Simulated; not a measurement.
# Geometry relaxation of K8MoCl13 (part 1 of 8)

- system: K8MoCl13 (slab, 22 atoms in the cell)
- method: DFT PBE+D3(BJ), scalar-relativistic, plane waves, PAW, spin-polarised

The structure derives from an entry of the Crystallography Open Database. The input holds or restrains some coordinates. Forces given for the steps count only the free coordinates. It belongs to a series of runs on one base structure; here: 1 MoCl5 a cell, tilted, over a top K site. Figures and captions count atoms from 1; the log counts them from 0 in places.

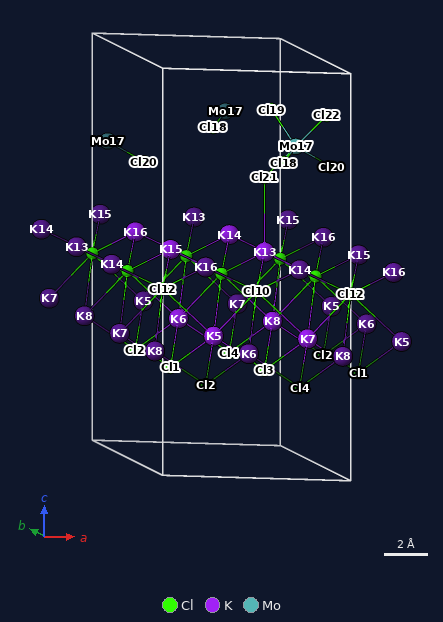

Fig. 1: The input geometry (ball-and-stick view of the cell of the calculation, with the vacuum cut short, seen slightly off an axis; neighbours outside the cell are drawn fainter; atoms are numbered from 1 in the order of the input). An atom can appear more than once, as a periodic image.

Summary:

- outcome: converged under the restraints of the input
- electrons treated: 177
- free energy: −31326.2243 eV
- work function, top face: 5.32 eV
- work function, bottom face: 8.46 eV
- Fermi energy: −3.082 eV
- gap on the k-point mesh: none (metallic)
- net moment of the cell: 1.00 μB
- integrated absolute moment: 3.86 μB
- final volume: 1809.10 Å³
- work function (upper face): 5.32 eV
- largest force (length of the vector) at the end, held atoms and coordinates included: 0.608 eV/Å
- hardware: 4 threads of AMD EPYC (Zen 5), 16 GiB of memory available, shared host
- wall time: 21 min (CPU time 80 min)
- peak memory: 4.6 GiB

Remarks:

Notes on the run: the exchange-correlation potential is rough where the density is thin.

The input:
```yaml
crystal:
  lattice:
    - [8.8578477482, 0.0, 0.0]
    - [-4.4289238741, 7.6711211728, 0.0]
    - [0.0, 0.0, 26.6242018006]
  atoms:
    - { symbol: Cl, position: [0.1666666667, 0.3333333333, 0.3004784917] }
    - { symbol: Cl, position: [0.1666666667, 0.8333333333, 0.3004784917] }
    - { symbol: Cl, position: [0.6666666667, 0.3333333333, 0.3004784917] }
    - { symbol: Cl, position: [0.6666666667, 0.8333333333, 0.3004784917] }
    - { symbol: K, position: [0.3333333333, 0.1666666667, 0.3683904094] }
    - { symbol: K, position: [0.3333333333, 0.6666666667, 0.3683904094] }
    - { symbol: K, position: [0.8333333333, 0.1666666667, 0.3683904094] }
    - { symbol: K, position: [0.8333333333, 0.6666666667, 0.3683904094] }
    - { symbol: Cl, position: [0.5, 0.5, 0.4606194623] }
    - { symbol: Cl, position: [0.5, 0.0, 0.4606194623] }
    - { symbol: Cl, position: [0.0, 0.5, 0.4606194623] }
    - { symbol: Cl, position: [0.0, 0.0, 0.4606194623] }
    - { symbol: K, position: [0.6666666667, 0.3333333333, 0.5111813229] }
    - { symbol: K, position: [0.6666666667, 0.8333333333, 0.5111813229] }
    - { symbol: K, position: [0.1666666667, 0.3333333333, 0.5111813229] }
    - { symbol: K, position: [0.1666666667, 0.8333333333, 0.5111813229] }
    - { symbol: Mo, position: [0.8125374795, 0.2800219683, 0.70498995], spin: 1.0 }
    - { symbol: Cl, position: [0.6407315722, -0.0083255491, 0.6925313606] }
    - { symbol: Cl, position: [0.7358669013, 0.4183961953, 0.7615287342] }
    - { symbol: Cl, position: [1.0609971958, 0.429980241, 0.6609059993] }
    - { symbol: Cl, position: [0.6666666667, 0.3333333333, 0.6448942517] }
    - { symbol: Cl, position: [0.9583960781, 0.2267084408, 0.7650818924] }
basis:
  ecutwfc: 420
kpoints:
  mp_grid: { grid: [2, 2, 1] }
hamiltonian:
  xc: pbe
  dispersion: d3bj
scf:
  occupations: { method: gaussian, width: 0.05 }
output:
  forces: true
  eigenvalues: true
  populations: true
  write_density: true
  write_potential: true
  elf: true
  volumetric_format: npy
magnetization:
  spin_polarized: true
relax:
  adjacent_minimum: "off"
  f_tol: 0.04
  max_steps: 100
  constraints: [{ sites: [0, 1, 2, 3, 4, 5, 6, 7] }]
efield:
  axis: 3
  dipole_correction: true
  ramp_width: 0.04
```

Launched with:
```bash
dft run input.yaml --threads 4 --pin off --max-ram 12288MiB --backend cpu --events-out ev --progress --plain --runs-dir out
```

Log:
```
Engine: dft, x86_64-unknown-linux-gnu
Pseudopotentials: kind: paw
Pseudopotential: Cl, paw, valence charge 7, recommended cutoff 420 eV (normal), Cl.paw
Pseudopotential: K, paw, valence charge 9, recommended cutoff 420 eV (normal), K.paw
Pseudopotential: Mo, paw, valence charge 14, recommended cutoff 420 eV (normal), Mo.paw
Functional definition: PBE
  parameter kappa = 0.804
  parameter beta = 0.06672455060314922
  exchange = pbe_x(kappa = kappa, mu = beta*pi^2/3)
  correlation = pbe_c(beta = beta)
Crystal: 22 atoms, lattice volume = 1809.104 Å³
Basis set: ecut = 420 eV, 35411 PW (Γ), exchange–correlation on 120×120×360 points (8 copies of the dense FFT grid, shifted against one another)
Bands: 111, of which v1, the nominal top of the filled ones, is band 89 counted from 1 (88 counted from 0)
Symmetry: 1 space group operations
k-points: 4
Non-local potential: Cl, projectors of the file, l = 0: 2, l = 1: 2, l = 2: 2
Non-local potential: K, projectors of the file, l = 0: 3, l = 1: 2, l = 2: 2
Non-local potential: Mo, projectors of the file, l = 0: 3, l = 1: 2, l = 2: 2, l = 3: 1
PAW form: soft (Blöchl's): semilocal exchange-correlation on the pseudo side does not see the compensation charge
PAW one-centre angular grid: Cl, 110 points (default); XC on 64 Gauss nodes
PAW one-centre angular grid: K, 110 points (default); XC on 64 Gauss nodes
PAW one-centre angular grid: Mo, 590 points (default); XC on 64 Gauss nodes
Initial density: superposition of atomic densities (neutral atoms: chi_scale 0, normalization atom)
Starting moments: Σ|m| = 1 μB on 1 of 22 sites
Initial wavefunctions: pseudopotential atomic-orbital guess
Functional: x = pbe(κ = 0.804, μ = 0.2195149727645171), c = pbe(β = 0.06672455060314922)
SCF iter   1: F=—  HF=-31333.309438 eV  |F-HF|=—  |Δ(HF+E_count)|=         —  Δρ=1.21e-2 (↑1.21e-2 ↓1.18e-2)  dr2=3.48e1  dr2_m=5.03e-2  M=1.000 μB ∫|m|=1.111 μB  β_m=1.00  ethr=3.10e-3  p=0.000 e·Å  D=9.11e-8 V/Å  ΔV_dip=-0.00 eV  dr2_dipole=6.50e0  V_vac-E_F(+/−)=5.58/5.58 eV  ⟨swp⟩=8.8  Hψ=4114  notcnv=0  defer=25
Mixer restart at iter 1: flushing history
efield: sawtooth ramp at fractional position 0.0128 (placed from the atoms, in the widest stretch of the axis that holds none; the zero of the levels goes with the place), width 0.0400; the density the first Hamiltonian is built on has a dipole p = 0.000 e·Å; the dipole correction subtracts the counter field D = 9.11e-8 V/Å, which shifts the + side's vacuum level by -0.00 eV against the − side's; the planar-averaged density in the ramp window peaks in size at 2.7e-7 e/Å³
preconditioner: auto → LDOS  [metal: Δε(μ)=0.005 eV  Ē_g=11.202 eV  σ=0.050 eV  W_gap=0.06  n_scr=212 (ndim 8)  ℏωp=9.8 eV  f_vac=0.529  D(μ)=22.29/eV (n_scr^D=96)]
spin=Collinear: LDOS preconditioning applied to the charge; magnetization (m = ρ↑ − ρ↓) channel mixes plain (no charge-response kernel on spin).
SCF iter   2: F=—  HF=-31338.093250 eV  |F-HF|=—  |Δ(HF+E_count)|=    4.78e0  Δρ=2.34e-2 (↑2.33e-2 ↓2.34e-2)  dr2=6.63e2  dr2_m=1.34e-1  M=0.698 μB ∫|m|=1.200 μB  β_m=0.11  ethr=3.10e-3  p=3.134 e·Å  D=3.13e-1 V/Å  ΔV_dip=-8.35 eV  dr2_dipole=4.46e2  V_vac-E_F(+/−)=0.89/9.24 eV  ⟨swp⟩=4.8  Hψ=2193  notcnv=0  defer=94  recentre
density mixer auto → msr1: a metal under ldos (density of states about μ 1.65 of a free-electron gas's, 212 screened modes)
SCF iter   3: F=—  HF=-31330.678062 eV  |F-HF|=—  |Δ(HF+E_count)|=    7.42e0  Δρ=1.04e-2 (↑1.04e-2 ↓1.02e-2)  dr2=2.81e1  dr2_m=3.82e-2  M=1.000 μB ∫|m|=1.123 μB  β_m=0.08  ethr=3.10e-3  p=0.283 e·Å  D=2.83e-2 V/Å  ΔV_dip=-0.75 eV  dr2_dipole=5.87e0  V_vac-E_F(+/−)=5.59/6.34 eV  ⟨swp⟩=3.1  Hψ=1699  notcnv=0  defer=94
SCF iter   4: F=—  HF=-31328.394055 eV  |F-HF|=—  |Δ(HF+E_count)|=    2.28e0  Δρ=9.29e-3 (↑9.29e-3 ↓9.14e-3)  dr2=2.29e1  dr2_m=2.72e-2  M=1.000 μB ∫|m|=1.114 μB  β_m=0.23  ethr=3.10e-3  p=0.673 e·Å  D=6.74e-2 V/Å  ΔV_dip=-1.79 eV  dr2_dipole=4.99e0  V_vac-E_F(+/−)=5.64/7.43 eV  ⟨swp⟩=1.0  Hψ=1024  notcnv=0  defer=103
SCF iter   5: F=—  HF=-31324.724336 eV  |F-HF|=—  |Δ(HF+E_count)|=    3.67e0  Δρ=6.09e-3 (↑6.09e-3 ↓4.29e-3)  dr2=9.23e0  dr2_m=5.25e-2  M=1.372 μB ∫|m|=1.425 μB  β_m=0.30  ethr=3.10e-3  p=1.755 e·Å  D=1.76e-1 V/Å  ΔV_dip=-4.67 eV  dr2_dipole=4.94e0  V_vac-E_F(+/−)=4.26/8.93 eV  ⟨swp⟩=2.4  Hψ=1391  notcnv=0  defer=136
SCF iter   6: F=—  HF=-31335.521759 eV  |F-HF|=—  |Δ(HF+E_count)|=    1.08e1  Δρ=2.52e-2 (↑2.52e-2 ↓2.46e-2)  dr2=7.30e2  dr2_m=2.41e-1  M=1.167 μB ∫|m|=1.371 μB  β_m=0.21  ethr=3.10e-3  p=2.865 e·Å  D=2.87e-1 V/Å  ΔV_dip=-7.63 eV  dr2_dipole=4.51e2  V_vac-E_F(+/−)=1.33/8.96 eV  ⟨swp⟩=3.1  Hψ=1488  notcnv=1  defer=94  recentre
SCF iter   7: F=—  HF=-31325.539819 eV  |F-HF|=—  |Δ(HF+E_count)|=         —  Δρ=1.22e-2 (↑1.22e-2 ↓7.30e-3)  dr2=2.67e1  dr2_m=1.20e0  M=3.487 μB ∫|m|=3.557 μB  β_m=1.00  ethr=3.10e-3  p=1.921 e·Å  D=1.92e-1 V/Å  ΔV_dip=-5.12 eV  dr2_dipole=1.92e1  V_vac-E_F(+/−)=3.60/8.72 eV  ⟨swp⟩=3.2  Hψ=1141  notcnv=0  defer=82  κ⁻¹=9.1e-6(r=5)
SCF iter   8: F=—  HF=-31327.471999 eV  |F-HF|=—  |Δ(HF+E_count)|=    1.93e0  Δρ=2.12e-2 (↑1.80e-2 ↓2.12e-2)  dr2=3.41e2  dr2_m=2.66e-1  M=2.850 μB ∫|m|=3.106 μB  β_m=0.21  ethr=2.82e-5  p=2.168 e·Å  D=2.17e-1 V/Å  ΔV_dip=-5.77 eV  dr2_dipole=1.97e2  V_vac-E_F(+/−)=3.00/8.78 eV  ⟨swp⟩=5.0  Hψ=3135  notcnv=0  defer=111
SCF iter   9: F=—  HF=-31323.608687 eV  |F-HF|=—  |Δ(HF+E_count)|=    3.86e0  Δρ=9.98e-3 (↑9.98e-3 ↓5.81e-3)  dr2=4.16e1  dr2_m=9.91e-2  M=3.609 μB ∫|m|=3.955 μB  β_m=0.25  ethr=2.82e-5  p=1.569 e·Å  D=1.57e-1 V/Å  ΔV_dip=-4.18 eV  dr2_dipole=2.36e1  V_vac-E_F(+/−)=4.50/8.68 eV  ⟨swp⟩=4.4  Hψ=2236  notcnv=0  defer=104
SCF iter  10: F=—  HF=-31323.629119 eV  |F-HF|=—  |Δ(HF+E_count)|=   2.04e-2  Δρ=7.86e-3 (↑7.86e-3 ↓5.83e-3)  dr2=2.86e1  dr2_m=3.34e-2  M=3.152 μB ∫|m|=3.752 μB  β_m=0.43  ethr=2.82e-5  p=1.538 e·Å  D=1.54e-1 V/Å  ΔV_dip=-4.10 eV  dr2_dipole=1.66e1  V_vac-E_F(+/−)=4.54/8.64 eV  ⟨swp⟩=3.6  Hψ=2196  notcnv=0  defer=112
SCF iter  11: F=—  HF=-31324.167034 eV  |F-HF|=—  |Δ(HF+E_count)|=   5.38e-1  Δρ=9.34e-3 (↑9.34e-3 ↓6.32e-3)  dr2=6.63e0  dr2_m=8.49e-1  M=1.000 μB ∫|m|=1.415 μB  β_m=0.50  ethr=2.82e-5  p=0.901 e·Å  D=9.02e-2 V/Å  ΔV_dip=-2.40 eV  dr2_dipole=4.27e0  V_vac-E_F(+/−)=5.97/8.37 eV  ⟨swp⟩=5.4  Hψ=2090  notcnv=0  defer=112
SCF iter  12: F=—  HF=-31324.099626 eV  |F-HF|=—  |Δ(HF+E_count)|=   6.74e-2  Δρ=6.95e-3 (↑6.95e-3 ↓3.83e-3)  dr2=6.49e0  dr2_m=3.72e-1  M=1.000 μB ∫|m|=1.333 μB  β_m=0.80  ethr=2.82e-5  p=0.828 e·Å  D=8.28e-2 V/Å  ΔV_dip=-2.21 eV  dr2_dipole=4.34e0  V_vac-E_F(+/−)=6.01/8.21 eV  ⟨swp⟩=3.0  Hψ=1982  notcnv=0  defer=128
SCF iter  13: F=—  HF=-31323.815007 eV  |F-HF|=—  |Δ(HF+E_count)|=   2.85e-1  Δρ=3.87e-3 (↑3.87e-3 ↓2.06e-3)  dr2=3.36e0  dr2_m=7.18e-2  M=1.168 μB ∫|m|=1.555 μB  β_m=0.80  ethr=2.82e-5  p=0.908 e·Å  D=9.08e-2 V/Å  ΔV_dip=-2.42 eV  dr2_dipole=2.19e0  V_vac-E_F(+/−)=5.98/8.40 eV  ⟨swp⟩=2.6  Hψ=1679  notcnv=0  defer=128
SCF iter  14: F=—  HF=-31323.707795 eV  |F-HF|=—  |Δ(HF+E_count)|=   1.07e-1  Δρ=2.70e-3 (↑2.70e-3 ↓1.34e-3)  dr2=1.15e0  dr2_m=1.92e-2  M=1.268 μB ∫|m|=1.967 μB  β_m=0.90  ethr=2.82e-5  p=0.956 e·Å  D=9.56e-2 V/Å  ΔV_dip=-2.55 eV  dr2_dipole=6.03e-1  V_vac-E_F(+/−)=5.87/8.42 eV  ⟨swp⟩=2.0  Hψ=1772  notcnv=0  defer=132
SCF iter  15: F=—  HF=-31323.710698 eV  |F-HF|=—  |Δ(HF+E_count)|=   2.90e-3  Δρ=2.13e-3 (↑2.13e-3 ↓1.20e-3)  dr2=2.64e-1  dr2_m=1.44e-2  M=1.249 μB ∫|m|=2.437 μB  β_m=0.43  ethr=2.82e-5  p=0.986 e·Å  D=9.86e-2 V/Å  ΔV_dip=-2.63 eV  dr2_dipole=4.98e-2  V_vac-E_F(+/−)=5.84/8.46 eV  ⟨swp⟩=3.0  Hψ=1726  notcnv=0  defer=132
SCF iter  16: F=—  HF=-31323.732362 eV  |F-HF|=—  |Δ(HF+E_count)|=         —  Δρ=1.91e-3 (↑1.91e-3 ↓8.18e-4)  dr2=1.47e-1  dr2_m=2.47e-2  M=1.000 μB ∫|m|=2.810 μB  β_m=0.79  ethr=2.82e-5  p=0.974 e·Å  D=9.74e-2 V/Å  ΔV_dip=-2.59 eV  dr2_dipole=7.08e-3  V_vac-E_F(+/−)=5.83/8.42 eV  ⟨swp⟩=2.6  Hψ=1815  notcnv=0  defer=132
SCF iter  17: F=—  HF=-31323.734876 eV  |F-HF|=—  |Δ(HF+E_count)|=   2.51e-3  Δρ=1.45e-3 (↑1.45e-3 ↓8.35e-4)  dr2=1.15e-1  dr2_m=1.58e-2  M=1.000 μB ∫|m|=2.825 μB  β_m=0.39  ethr=2.82e-5  p=0.993 e·Å  D=9.93e-2 V/Å  ΔV_dip=-2.64 eV  dr2_dipole=3.57e-3  V_vac-E_F(+/−)=5.78/8.43 eV  ⟨swp⟩=2.0  Hψ=1640  notcnv=0  defer=132
SCF iter  18: F=—  HF=-31323.726677 eV  |F-HF|=—  |Δ(HF+E_count)|=   8.20e-3  Δρ=1.34e-3 (↑1.34e-3 ↓7.20e-4)  dr2=3.55e-2  dr2_m=1.43e-2  M=1.000 μB ∫|m|=2.905 μB  β_m=0.77  ethr=2.82e-5  p=1.028 e·Å  D=1.03e-1 V/Å  ΔV_dip=-2.74 eV  dr2_dipole=3.49e-3  V_vac-E_F(+/−)=5.73/8.47 eV  ⟨swp⟩=2.0  Hψ=1448  notcnv=0  defer=132
SCF iter  19: F=—  HF=-31323.720465 eV  |F-HF|=—  |Δ(HF+E_count)|=   6.21e-3  Δρ=1.09e-3 (↑1.09e-3 ↓2.86e-4)  dr2=6.01e-2  dr2_m=5.67e-3  M=1.000 μB ∫|m|=2.999 μB  β_m=0.80  ethr=2.01e-5  p=1.036 e·Å  D=1.04e-1 V/Å  ΔV_dip=-2.76 eV  dr2_dipole=2.63e-2  V_vac-E_F(+/−)=5.75/8.51 eV  ⟨swp⟩=2.2  Hψ=1785  notcnv=0  defer=130
SCF iter  20: F=—  HF=-31323.723043 eV  |F-HF|=—  |Δ(HF+E_count)|=   2.58e-3  Δρ=3.41e-4 (↑3.41e-4 ↓1.48e-4)  dr2=7.83e-3  dr2_m=3.72e-4  M=1.000 μB ∫|m|=2.922 μB  β_m=0.84  ethr=2.01e-5  p=1.006 e·Å  D=1.01e-1 V/Å  ΔV_dip=-2.68 eV  dr2_dipole=1.97e-3  V_vac-E_F(+/−)=5.79/8.47 eV  ⟨swp⟩=2.0  Hψ=1271  notcnv=0  defer=130
SCF iter  21: F=—  HF=-31323.724896 eV  |F-HF|=—  |Δ(HF+E_count)|=   1.85e-3  Δρ=1.35e-4 (↑1.35e-4 ↓7.54e-5)  dr2=9.08e-4  dr2_m=6.20e-5  M=1.000 μB ∫|m|=2.891 μB  β_m=0.79  ethr=4.42e-6  p=0.997 e·Å  D=9.97e-2 V/Å  ΔV_dip=-2.65 eV  dr2_dipole=1.89e-5  V_vac-E_F(+/−)=5.81/8.46 eV  ⟨swp⟩=2.0  Hψ=1360  notcnv=0  defer=130
SCF iter  22: F=—  HF=-31323.724909 eV  |F-HF|=—  |Δ(HF+E_count)|=   1.32e-5  Δρ=4.12e-5 (↑4.12e-5 ↓3.03e-5)  dr2=1.84e-4  dr2_m=4.74e-6  M=1.000 μB ∫|m|=2.887 μB  β_m=0.78  ethr=5.13e-7  p=0.995 e·Å  D=9.95e-2 V/Å  ΔV_dip=-2.65 eV  dr2_dipole=1.38e-7  V_vac-E_F(+/−)=5.81/8.46 eV  ⟨swp⟩=2.0  Hψ=1516  notcnv=0  defer=130
SCF iter  23: F=—  HF=-31323.724907 eV  |F-HF|=—  |Δ(HF+E_count)|=   2.55e-6  Δρ=1.71e-5 (↑1.67e-5 ↓1.71e-5)  dr2=3.89e-5  dr2_m=9.13e-7  M=1.000 μB ∫|m|=2.889 μB  β_m=0.71  ethr=1.04e-7  p=0.994 e·Å  D=9.94e-2 V/Å  ΔV_dip=-2.65 eV  dr2_dipole=7.24e-7  V_vac-E_F(+/−)=5.81/8.46 eV  ⟨swp⟩=2.0  Hψ=1330  notcnv=0  defer=130
SCF iter  24: F=—  HF=-31323.724909 eV  |F-HF|=—  |Δ(HF+E_count)|=   2.45e-6  Δρ=4.14e-5 (↑4.14e-5 ↓9.39e-6)  dr2=9.73e-5  dr2_m=8.37e-6  M=1.000 μB ∫|m|=2.885 μB  β_m=0.76  ethr=2.20e-8  p=0.994 e·Å  D=9.94e-2 V/Å  ΔV_dip=-2.65 eV  dr2_dipole=1.82e-5  V_vac-E_F(+/−)=5.82/8.46 eV  ⟨swp⟩=2.0  Hψ=1446  notcnv=0  defer=130
SCF iter  25: F=—  HF=-31323.724910 eV  |F-HF|=—  |Δ(HF+E_count)|=   5.52e-7  Δρ=2.68e-5 (↑2.68e-5 ↓3.91e-6)  dr2=6.33e-5  dr2_m=3.22e-6  M=1.000 μB ∫|m|=2.884 μB  β_m=0.88  ethr=2.20e-8  p=0.993 e·Å  D=9.93e-2 V/Å  ΔV_dip=-2.64 eV  dr2_dipole=2.59e-5  V_vac-E_F(+/−)=5.82/8.46 eV  ⟨swp⟩=1.0  Hψ=888  notcnv=0  defer=130
SCF iter  26: F=-31323.724904 eV  HF=-31323.724909 eV  |F-HF|=4.78e-6  |Δ(HF+E_count)|=   2.69e-7  Δρ=7.20e-6 (↑7.20e-6 ↓2.95e-6)  dr2=4.12e-6  dr2_m=2.29e-7  M=1.000 μB ∫|m|=2.889 μB  ethr=2.20e-8  p=0.993 e·Å  D=9.94e-2 V/Å  ΔV_dip=-2.65 eV  dr2_dipole=1.47e-6  V_vac-E_F(+/−)=5.82/8.46 eV  ⟨swp⟩=30.8  Hψ=9846  notcnv=0
SCF 1 converged in 26 iterations: F = -31323.724904 eV  dr2 = 4.12e-6
  greatest PAW one-centre occupation: 0.999 electrons in one spin orbital (limit 2), on the Mo atom at site 16 (counted from 0), in its partial waves of l = 0
relax step   1: F+E_penalty+E_count = -31323.72490450 eV  Δ(F+E_penalty+E_count) = +0.000e0 eV  max|allowed force component| = 2.360e0 eV/Å  Δτ_max = 0.0000 Å  (26 SCF iters, dr2 threshold 4.00e-5 eV, accepted)
Initial density: handed on by an earlier stage of this run
Starting moments: Σ|m| = 1 μB on 1 of 22 sites; this step starts from the density that it was given
Initial wavefunctions: those handed on with the density
iter 1 solved again at ethr=1.78e-4 eV; its pass at ethr=3.10e-3 eV (dr2=3.15e-1 eV) is discarded
```
